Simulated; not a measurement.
**AlAs+ (quartet): trial inputs and their diagnosis at distance Al1–As2 = 2.041 Å**

3 inputs are run for AlAs+ (quartet) as typed; the log has to tell whether the result can be used and what must change.

Computed with an electronic-structure code, Gaussian basis. Level: the settings change from run to run.

16 further runs of the same task are left out: 2 for a known fault of the program, 13 that didn't finish, 1 set aside as unsound or not needed.

**1. The system**

The geometry derives from a PBE0/def2-TZVP stationary point (not a proven minimum). One bond is set to the value named and the two fragments are kept rigid. No spin-orbit coupling is included. The filled d shell of As may be among the frozen orbitals whatever the setting's name suggests; the logs give the count.

2 atoms, charge 1, spin multiplicity 4.

Atoms are counted from 1 here; the program's logs count them from 0.

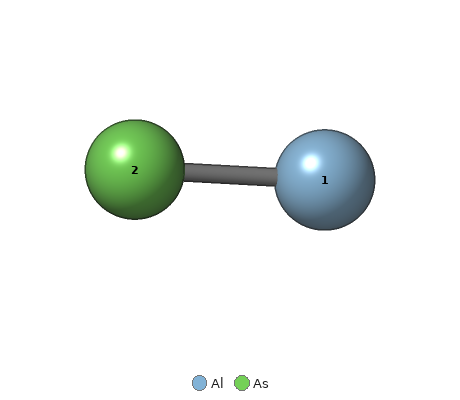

The structure; aluminium light blue, arsenic green; atoms are numbered from 1 in the order of the file.

**2. Attempt 1**

Contents of in.yaml:

```yaml
crystal:
  periodic: [false, false, false]
  atoms:
    - {symbol: Al, position_ang: [0.000000, 0.000000, 0.000000]}
    - {symbol: As, position_ang: [0.000000, 0.000000, 2.041000]}
basis:
  gaussian: {orbitals: cc-pVDZ}
total_charge: 1
magnetization: {spin_polarized: false, initial_magnetization: 3}
correlation: {method: afqmc, electrons: all}
scf: {lower_state_search: full}
```

Run with:

```console
dft run in.yaml --threads 1 --pin off --events-out ev --progress --plain --max-ram 2393MiB
```

The program printed:

```text
Error: YAML parse error: error: line 10 column 23: unknown variant `afqmc`, expected one of mp2, rpa, ccsd, ccsd_t, bccd, bccd_t, ccsdt, ccsdt_q, ccsdt_q_b, ccsdtq, fci, sc_nevpt2, fic_nevpt4_sd, fic_mrcisd_q, fic_mrcisd_q_relaxed
  --> <input>:10:23
   |
 8 | total_charge: 1
 9 | magnetization: {spin_polarized: false, initial_magnetization: 3}
10 | correlation: {method: afqmc, electrons: all}
   |                       ^ unknown variant `afqmc`, expected one of mp2, rpa, ccsd, ccsd_t, bccd, bccd_t, ccsdt, ccsdt_q, ccsdt_q_b, ccsdtq, fci, sc_nevpt2, fic_nevpt4_sd, fic_mrcisd_q, fic_mrcisd_q_relaxed
11 | scf: {lower_state_search: full}
   |
```

Wall time 0.03 s (1 thread of Arm Neoverse V2, shared host).

Diagnosis: The run was refused. The method's name isn't one that the program knows. Fix: name one from the list in the message.

**3. Attempt 2**

Contents of in.yaml:

```yaml
crystal:
  periodic: [false, false, false]
  atoms:
    - {symbol: Al, position_ang: [0.000000, 0.000000, 0.000000]}
    - {symbol: As, position_ang: [0.000000, 0.000000, 1.080097]}
basis:
  gaussian: {orbitals: "6-31G*"}
total_charge: 1
magnetization: {spin_polarized: true, initial_magnetization: 3}
hamiltonian: {pseudopotentials: {relativity: scalar}}
correlation: {method: ccsd, electrons: valence}
scf: {lower_state_search: light}
```

The command is unchanged.

The program printed, cut to the lines that bear on the results:

```text
Functional definition: HF
  name "HF"
  cite "Fock, Z. Phys. 61, 126 (1930) doi:10.1007/BF01340294"
  parent pbe
[...]
506 factors; integrals over basis functions are off by at most 3.8e-4 eV
[...]
mean field -67848.67762057 eV, -2493.3929130704 hartree, gradient 2.3e-6 eV, S^2 3.760237; 5 other end points of the search recorded, 0 dependent functions left out
determinant -67848.67762057 eV, -2493.3929130704 hartree, with singles and doubles -67855.21567112 eV, -2493.6331819964 hartree
determinant -67845.94622746 eV, -2493.2925362252 hartree, with singles and doubles -67852.62486979 eV, -2493.5379718039 hartree
determinant -67845.64600366 eV, -2493.2815032038 hartree, with singles and doubles -67852.92580681 eV, -2493.5490310354 hartree
determinant -67845.26895457 eV, -2493.2676469055 hartree, with singles and doubles -67852.11517768 eV, -2493.5192409642 hartree
14 core orbitals not correlated: weight in the atoms' cores, before any rotation towards them, 0.979 or more for the frozen orbitals, at most 0.024 for the correlated occupied ones
reference -67848.67762057 eV, -2493.3929130704 hartree; 10, 7 occupied and 30, 33 virtual orbitals, 506 factors
second order -6.38106294 eV of doubles, -0.00000000 eV of singles
cycle   1  -6.53700915 eV  change    1.0e-3 eV  update   6.0e-4
[...]
cycle   6  -6.53730240 eV  change   -2.0e-6 eV  update   3.8e-6
Total energy: -67855.21492297 eV, -2493.6331545025 hartree
Relativity: scalar
```

It took 3.6 s on 1 thread of Arm Neoverse V2, shared host.

**Diagnosis.** The run converged, which proves nothing about the input. The coordinates are scaled by the bohr-ångström factor. The shortest distance is 1.08 Å, against 2.04 Å in the geometry of step 1. Its energy belongs to another geometry. To mend it, restore the coordinates in ångström.

**4. Attempt 3**

Contents of in.yaml:

```yaml
crystal:
  periodic: [false, false, false]
  atoms:
    - {symbol: Al, position_ang: [0.000000, 0.050000, 2.341000]}
    - {symbol: As, position_ang: [0.000000, 0.000000, 2.041000]}
basis:
  gaussian: {orbitals: cc-pVDZ}
total_charge: 1
magnetization: {spin_polarized: false, initial_magnetization: 3}
correlation: {method: bccd_t, electrons: valence}
accuracy: high
```

Same command.

The program printed, cut to the lines that bear on the results:

```text
Functional definition: HF
  name "HF"
  cite "Fock, Z. Phys. 61, 126 (1930) doi:10.1007/BF01340294"
  parent pbe
[...]
792 factors; integrals over basis functions are off by at most 4.5e-9 eV
[...]
mean field -63564.19718158 eV, -2335.9411610627 hartree, gradient 1.3e-8 eV, S^2 3.750000; 12 other end points of the search recorded, 0 dependent functions left out
[...]
determinant -63564.19718158 eV, -2335.9411610627 hartree, with singles and doubles -63565.58483219 eV, -2335.9921562820 hartree
determinant -63562.89972660 eV, -2335.8934804717 hartree, with singles and doubles -63564.23740357 eV, -2335.9426391935 hartree
determinant -63562.23775835 eV, -2335.8691535872 hartree, with singles and doubles -63563.77515859 eV, -2335.9256520038 hartree
determinant -63562.01904661 eV, -2335.8611160791 hartree, with singles and doubles -63563.50071946 eV, -2335.9155665518 hartree
determinant -63560.96387354 eV, -2335.8223391838 hartree, with singles and doubles -63562.45147454 eV, -2335.8770075121 hartree
determinant -63558.65171086 eV, -2335.7373687727 hartree, with singles and doubles -63560.52461153 eV, -2335.8061966026 hartree
14 core orbitals not correlated, not the lowest: weight in the atoms' cores, before any rotation towards them, 0.510 or more for the frozen orbitals, at most 0.236 for the correlated occupied ones
reference -63564.19718158 eV, -2335.9411610627 hartree; 10, 7 occupied and 21, 24 virtual orbitals, 792 factors
second order -1.14554362 eV of doubles, -0.02701093 eV of singles
cycle   1  -1.39174023 eV  change   -8.4e-2 eV  update   8.7e-3
[...]
cycle  21  -1.39545561 eV  change   6.6e-10 eV  update  9.6e-10
perturbative correction -0.02001896 eV, -0.0007356833 hartree
Total energy: -63565.61265615 eV, -2335.9931787938 hartree
```

Run time: 9 s. Hardware: 1 thread of Arm Neoverse V2, shared host.

Diagnosis: The run converged, which proves nothing about the input. One atom lies on top of another. The shortest distance is 0.30 Å, against 2.04 Å in the geometry of step 1. Its energy belongs to another geometry. To mend it, restore its position.

**5. How the runs ended**

| attempt | level | ended | cause | time |
| --- | --- | --- | --- | --- |
| 1 | 'afqmc'/cc-pVDZ | refused | the method's name isn't one that the program knows | 0.03 s |
| 2 | CCSD on UHF/6-31G* | converged | the coordinates are scaled by the bohr-ångström factor | 3.6 s |
| 3 | BCCD(T) on ROHF/cc-pVDZ | converged | one atom lies on top of another | 9 s |

1 refused, 2 converged. The input that converges on a wrong geometry or spin is the dangerous one: no error points at it, so geometry and ⟨S²⟩ have to be checked.
